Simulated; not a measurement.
**AlSiH (singlet): one geometry, many settings at distance Al2–H3 = 2.218 Å**

What do other methods and options give for AlSiH (singlet) at this geometry, and how long do they take?

The runs use an electronic-structure code, Gaussian basis; the settings change from run to run.

24 further runs of the same task are left out: 17 that didn't finish, 7 set aside as unsound or not needed.

## (1) The system

The geometry derives from a PBE0/def2-TZVP stationary point (not a proven minimum). One bond is set to the value named and the two fragments are kept rigid.

3 atoms, charge 0, spin multiplicity 1.

Atoms are counted from 1 here; the program's logs count them from 0.

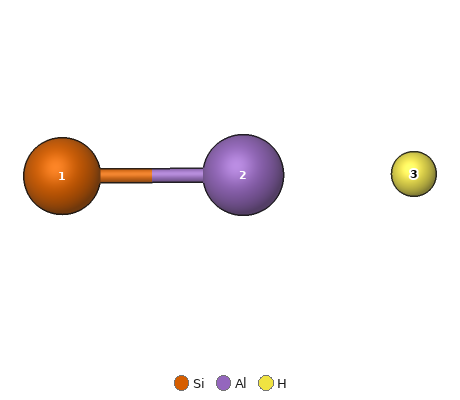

The structure; silicon orange, aluminium purple, hydrogen yellow; atoms are numbered from 1 in the order of the file.

## (2) BCCD on RHF/aug-cc-pVDZ

in.yaml reads:

```yaml
crystal:
  periodic: [false, false, false]
  atoms:
    - {symbol: Si, position_ang: [0.000000, 0.000000, 2.308536]}
    - {symbol: Al, position_ang: [0.000000, 0.000000, -0.045268]}
    - {symbol: H, position_ang: [0.000000, 0.000000, -2.263268]}
basis:
  gaussian: {orbitals: aug-cc-pVDZ}
magnetization: {spin_polarized: false}
correlation: {method: bccd, electrons: outside_noble_gas}
```

Run with:

```bash
dft run in.yaml --threads 1 --pin off --events-out ev --progress --plain --max-ram 2393MiB
```

The log of the run:

```text
Functional definition: HF
  name "HF"
  cite "Fock, Z. Phys. 61, 126 (1930) doi:10.1007/BF01340294"
  parent pbe
  exchange = exact_x
  correlation = 0
636 factors; integrals over basis functions are off by at most 5.9e-4 eV
mean field evaluation 1: about -14455.6569 eV, gradient 7.6e0 eV
mean field evaluation 2: about -14455.6570 eV, gradient 7.6e0 eV
mean field evaluation 4: about -14456.2631 eV, gradient 1.2e0 eV
mean field evaluation 8: about -14456.2938 eV, gradient 3.4e-3 eV
mean field evaluation 16: about -14456.2916 eV, gradient 2.7e-1 eV
mean field evaluation 32: about -14456.2938 eV, gradient 2.1e-5 eV
mean field evaluation 64: about -14456.2938 eV, gradient 4.0e-3 eV
mean field evaluation 96: about -14439.4476 eV, gradient 2.9e0 eV
mean field evaluation 128: about -14456.2916 eV, gradient 2.6e-1 eV
mean field -14456.29375870 eV, -531.2589968045 hartree, gradient 2.9e-6 eV, S^2 0.000000; 2 other end points of the search recorded, 0 dependent functions left out; unrestricted orbitals would lower it
10 core orbitals not correlated: weight in the atoms' cores, before any rotation towards them, 1.000 or more for the frozen orbitals, at most 0.000 for the correlated occupied ones
reference -14456.29375870 eV, -531.2589968045 hartree; 4, 4 occupied and 49, 49 virtual orbitals, 636 factors
second order -3.79015052 eV of doubles, -0.00000000 eV of singles
cycle   1  -4.46008443 eV  change   -6.7e-1 eV  update   1.0e-1
cycle   2  -4.76822257 eV  change   -3.1e-1 eV  update   4.7e-2
cycle   3  -4.84197984 eV  change   -7.4e-2 eV  update   2.5e-2
cycle   4  -4.84549135 eV  change   -3.5e-3 eV  update   1.2e-2
cycle   5  -4.84751448 eV  change   -2.0e-3 eV  update   6.9e-3
cycle   6  -4.84837286 eV  change   -8.6e-4 eV  update   4.9e-3
cycle   7  -4.84889187 eV  change   -5.2e-4 eV  update   2.9e-3
cycle   8  -4.85146480 eV  change   -2.6e-3 eV  update   1.5e-3
cycle   9  -4.85180985 eV  change   -3.5e-4 eV  update   6.1e-4
cycle  10  -4.85161678 eV  change    1.9e-4 eV  update   2.3e-4
cycle  11  -4.85169647 eV  change   -8.0e-5 eV  update   9.3e-5
cycle  12  -4.85168658 eV  change    9.9e-6 eV  update   4.7e-5
cycle  13  -4.85172693 eV  change   -4.0e-5 eV  update   2.5e-5
cycle  14  -4.85173322 eV  change   -6.3e-6 eV  update   1.2e-5
cycle  15  -4.85172569 eV  change    7.5e-6 eV  update   4.6e-6
Total energy: -14461.14548439 eV, -531.4372944350 hartree
```

It took 1.8 s on 1 thread of Arm Neoverse V2, shared host.

From the report: correlation -4.8517 eV; largest double amplitude 0.13.

## (3) CCSDT(Q)/B/STO-3G

Edit in.yaml of step 2 so:

```diff
@@ -7,4 +7,5 @@
 basis:
-  gaussian: {orbitals: aug-cc-pVDZ}
+  gaussian: {orbitals: STO-3G}
 magnetization: {spin_polarized: false}
-correlation: {method: bccd, electrons: outside_noble_gas}
+hamiltonian: {xc: {name: B3LYP}}
+correlation: {method: ccsdt_q_b, electrons: outside_noble_gas, diis_vectors: 12}
```

Same command.

The log of the run:

```text
Functional definition: B3LYP
  name "B3LYP"
  cite "Stephens, Devlin, Chabalowski & Frisch, J. Phys. Chem. 98, 11623 (1994) doi:10.1021/j100096a001"
  cite "Becke, Phys. Rev. A 38, 3098 (1988) doi:10.1103/PhysRevA.38.3098"
  cite "Lee, Yang & Parr, Phys. Rev. B 37, 785 (1988) doi:10.1103/PhysRevB.37.785"
  cite "Vosko, Wilk & Nusair, Can. J. Phys. 58, 1200 (1980) doi:10.1139/p80-159"
  parameter a0 = 0.2
  parameter ax = 0.72
  parameter ac = 0.81
  exchange = (1 - a0 - ax)*slater_x + ax*b88_x + a0*exact_x
  correlation = (1 - ac)*vwn_rpa_c + ac*lyp_c
304 factors; integrals over basis functions are off by at most 2.8e-8 eV
mean field evaluation 1: about -14308.0976 eV, gradient 2.2e1 eV
mean field evaluation 2: about -14308.0892 eV, gradient 2.2e1 eV
mean field evaluation 4: about -14310.6567 eV, gradient 9.7e0 eV
mean field evaluation 8: about -14311.2954 eV, gradient 6.2e-2 eV
mean field evaluation 16: about -14311.2954 eV, gradient 3.5e-7 eV
mean field evaluation 32: about -14311.2954 eV, gradient 3.5e-7 eV
mean field -14311.29539567 eV, -525.9304052465 hartree, gradient 3.5e-7 eV, S^2 0.000000; 2 other end points of the search recorded, 0 dependent functions left out; unrestricted orbitals would lower it
unrestricted determinant -14283.46903657 eV, -524.9078054111 hartree, S^2 1.5817
10 core orbitals not correlated: weight in the atoms' cores, before any rotation towards them, 0.999 or more for the frozen orbitals, at most 0.000 for the correlated occupied ones
reference -14281.47258457 eV, -524.8344371532 hartree; 4, 4 occupied and 5, 5 virtual orbitals, 304 factors
second order -2.68104830 eV of doubles, -0.20486354 eV of singles
cycle   1  -3.05173348 eV  change   -1.9e-1 eV  update   1.6e-1
cycle   2  -3.44144109 eV  change   -3.9e-1 eV  update   8.7e-2
cycle   3  -3.76757309 eV  change   -3.3e-1 eV  update   4.5e-2
cycle   4  -3.79984769 eV  change   -3.2e-2 eV  update   1.9e-2
cycle   5  -3.79709508 eV  change    2.8e-3 eV  update   1.2e-2
cycle   6  -3.81392895 eV  change   -1.7e-2 eV  update   8.5e-3
cycle   7  -3.80924653 eV  change    4.7e-3 eV  update   7.7e-3
cycle   8  -3.80597819 eV  change    3.3e-3 eV  update   7.4e-3
cycle   9  -3.81738470 eV  change   -1.1e-2 eV  update   7.3e-3
cycle  10  -3.84236780 eV  change   -2.5e-2 eV  update   6.7e-3
cycle  11  -3.85940448 eV  change   -1.7e-2 eV  update   5.6e-3
cycle  12  -3.87747605 eV  change   -1.8e-2 eV  update   3.1e-3
cycle  13  -3.88076796 eV  change   -3.3e-3 eV  update   1.6e-3
cycle  14  -3.87735167 eV  change    3.4e-3 eV  update   7.6e-4
cycle  15  -3.88043560 eV  change   -3.1e-3 eV  update   3.7e-4
cycle  16  -3.87960626 eV  change    8.3e-4 eV  update   2.0e-4
cycle  17  -3.87955735 eV  change    4.9e-5 eV  update   1.3e-4
cycle  18  -3.87975925 eV  change   -2.0e-4 eV  update   5.6e-5
cycle  19  -3.87970787 eV  change    5.1e-5 eV  update   3.0e-5
cycle  20  -3.87966616 eV  change    4.2e-5 eV  update   1.8e-5
cycle  21  -3.87967734 eV  change   -1.1e-5 eV  update   1.0e-5
cycle  22  -3.87967906 eV  change   -1.7e-6 eV  update   4.3e-6
cycle  23  -3.87968339 eV  change   -4.3e-6 eV  update   2.3e-6
cycle  24  -3.87968207 eV  change    1.3e-6 eV  update   1.1e-6
cycle  25  -3.87968301 eV  change   -9.4e-7 eV  update   4.3e-7
perturbative correction -0.07070814 eV, -0.0025984763 hartree
WARN: these amplitudes may be one of several solutions (largest doubles amplitude 0.74, level shift 0.00 eV)
Total energy: -14285.42297573 eV, -524.9796113505 hartree
```

Run time: 0.9 s. Hardware: 1 thread of Arm Neoverse V2, shared host.

From the report: correlation -3.9504 eV; T1 0.012; largest double amplitude 0.74. The orbitals are Kohn-Sham ones, so correlation energy and T1 don't compare with those on Hartree-Fock orbitals. The report flags that the cluster equations may have other roots.

## (4) CASCI(4,4)/6-31G

in.yaml reads:

```yaml
crystal:
  periodic: [false, false, false]
  atoms:
    - {symbol: Si, position_ang: [0.000000, 0.000000, 2.308536]}
    - {symbol: Al, position_ang: [0.000000, 0.000000, -0.045268]}
    - {symbol: H, position_ang: [0.000000, 0.000000, -2.263268]}
basis:
  gaussian: {orbitals: 6-31G}
correlation: {active_space: {window: {electrons: 4, orbitals: 4}, fixed_orbitals: true, states: [{multiplicity: 1, weights: [0.5, 1]}, {multiplicity: 3, weights: [1]}], root: 0}}
output: {forces: true}
```

The command is unchanged.

The log of the run:

```text
Functional definition: HF
  name "HF"
  cite "Fock, Z. Phys. 61, 126 (1930) doi:10.1007/BF01340294"
  parent pbe
  exchange = exact_x
  correlation = 0
543 factors; integrals over basis functions are off by at most 8.0e-8 eV
mean field evaluation 1: about -14454.1364 eV, gradient 7.5e0 eV
mean field evaluation 2: about -14454.1375 eV, gradient 7.5e0 eV
mean field evaluation 4: about -14454.6490 eV, gradient 8.5e-1 eV
mean field evaluation 8: about -14454.6652 eV, gradient 3.0e-3 eV
mean field evaluation 16: about -14448.0195 eV, gradient 1.5e1 eV
mean field evaluation 32: about -14449.9834 eV, gradient 6.0e-2 eV
mean field evaluation 64: about -14454.6699 eV, gradient 6.1e-3 eV
mean field -14454.66519597 eV, -531.1991482280 hartree, gradient 1.9e-6 eV, S^2 0.000000; 8 other end points of the search recorded, 0 dependent functions left out
reference -14454.66519597 eV, -531.1991482280 hartree; 14, 14 occupied and 14, 14 virtual orbitals, 543 factors
state -14455.00390817 eV, -531.2115956718 hartree
state -14454.98664131 eV, -531.2109611262 hartree
state -14455.59683386 eV, -531.2333852888 hartree
the calculation of the forces begins
Total energy: -14455.00390817 eV, -531.2115956718 hartree
Atom 0 at     0.000000     0.000000     2.308536 Å, force    -0.000000     0.000000     1.085216 eV/Å
Atom 1 at     0.000000     0.000000    -0.045268 Å, force     0.000000    -0.000000    -3.482128 eV/Å
Atom 2 at     0.000000     0.000000    -2.263268 Å, force     0.000000     0.000000     2.396911 eV/Å
Dipole moment:     0.000000    -0.000000    -0.070422 e Å
```

It took 0.6 s on 1 thread of Arm Neoverse V2, shared host.

From the report: 10 determinants; active occupations (of the averaged states) 1.96, 1.16, 0.84, 0.04.

## (5) CCSD(T) on RHF/6-31G

in.yaml reads:

```yaml
crystal:
  periodic: [false, false, false]
  atoms:
    - {symbol: Si, position_ang: [0.000000, 0.000000, 2.308536]}
    - {symbol: Al, position_ang: [0.000000, 0.000000, -0.045268]}
    - {symbol: H, position_ang: [0.000000, 0.000000, -2.263268]}
basis:
  gaussian: {orbitals: 6-31G}
magnetization: {spin_polarized: false}
correlation: {method: ccsd_t, electrons: outside_noble_gas}
accuracy: high
```

The command is unchanged.

The log of the run:

```text
Functional definition: HF
  name "HF"
  cite "Fock, Z. Phys. 61, 126 (1930) doi:10.1007/BF01340294"
  parent pbe
  exchange = exact_x
  correlation = 0
567 factors; integrals over basis functions are off by at most 2.9e-9 eV
mean field evaluation 1: about -14454.1361 eV, gradient 7.5e0 eV
mean field evaluation 2: about -14454.1374 eV, gradient 7.5e0 eV
mean field evaluation 4: about -14454.6493 eV, gradient 8.5e-1 eV
mean field evaluation 8: about -14454.6652 eV, gradient 2.4e-3 eV
mean field evaluation 16: about -14454.1360 eV, gradient 7.5e0 eV
mean field evaluation 32: about -14454.6652 eV, gradient 6.5e-6 eV
mean field evaluation 64: about -14453.8656 eV, gradient 9.2e0 eV
mean field evaluation 96: about -14451.6359 eV, gradient 2.1e1 eV
mean field evaluation 128: about -14446.3288 eV, gradient 1.3e1 eV
mean field evaluation 160: about -14454.6652 eV, gradient 8.1e-3 eV
mean field -14454.66519600 eV, -531.1991482289 hartree, gradient 2.9e-8 eV, S^2 0.000000; 8 other end points of the search recorded, 0 dependent functions left out; unrestricted orbitals would lower it
determinant -14454.66519600 eV, -531.1991482289 hartree, with singles and doubles -14457.71487252 eV, -531.3112217740 hartree
determinant -14449.98341595 eV, -531.0270959855 hartree, with singles and doubles -14453.90227780 eV, -531.1711115022 hartree
10 core orbitals not correlated: weight in the atoms' cores, before any rotation towards them, 1.000 or more for the frozen orbitals, at most 0.000 for the correlated occupied ones
reference -14454.66519600 eV, -531.1991482289 hartree; 4, 4 occupied and 14, 14 virtual orbitals, 567 factors
second order -2.16345932 eV of doubles, -0.00000000 eV of singles
cycle   1  -3.04947557 eV  change    2.0e-4 eV  update   3.6e-3
cycle   2  -3.04899588 eV  change    4.8e-4 eV  update   3.3e-3
cycle   3  -3.04940290 eV  change   -4.1e-4 eV  update   2.4e-3
cycle   4  -3.05067838 eV  change   -1.3e-3 eV  update   1.3e-3
cycle   5  -3.05161406 eV  change   -9.4e-4 eV  update   4.0e-4
cycle   6  -3.05169203 eV  change   -7.8e-5 eV  update   1.8e-4
cycle   7  -3.05144934 eV  change    2.4e-4 eV  update   7.1e-5
cycle   8  -3.05138308 eV  change    6.6e-5 eV  update   2.3e-5
cycle   9  -3.05138297 eV  change    1.1e-7 eV  update   8.7e-6
cycle  10  -3.05138774 eV  change   -4.8e-6 eV  update   2.8e-6
cycle  11  -3.05138930 eV  change   -1.6e-6 eV  update   1.1e-6
cycle  12  -3.05138957 eV  change   -2.7e-7 eV  update   4.9e-7
cycle  13  -3.05138955 eV  change    1.6e-8 eV  update   2.2e-7
cycle  14  -3.05138967 eV  change   -1.2e-7 eV  update   9.6e-8
cycle  15  -3.05138967 eV  change    1.4e-9 eV  update   5.5e-8
cycle  16  -3.05138978 eV  change   -1.2e-7 eV  update   4.2e-8
cycle  17  -3.05138937 eV  change    4.2e-7 eV  update   1.8e-7
cycle  18  -3.05138923 eV  change    1.4e-7 eV  update   8.5e-8
cycle  19  -3.05138920 eV  change    3.2e-8 eV  update   3.2e-8
cycle  20  -3.05138920 eV  change   -2.4e-9 eV  update   1.5e-8
cycle  21  -3.05138920 eV  change   -2.4e-9 eV  update   8.8e-9
cycle  22  -3.05138920 eV  change   -1.2e-9 eV  update   4.9e-9
cycle  23  -3.05138920 eV  change   -1.2e-9 eV  update   3.0e-9
cycle  24  -3.05138920 eV  change  -2.9e-10 eV  update   2.0e-9
cycle  25  -3.05138921 eV  change  -8.1e-10 eV  update   1.2e-9
cycle  26  -3.05138921 eV  change  -2.7e-10 eV  update  5.7e-10
perturbative correction -0.11730333 eV, -0.0043108178 hartree
Total energy: -14457.83388853 eV, -531.3155955317 hartree
```

It took 0.66 s on 1 thread of Arm Neoverse V2, shared host.

From the report: correlation -3.1687 eV; T1 0.036; largest double amplitude 0.16.

(Part 1 of 2 ends here.)
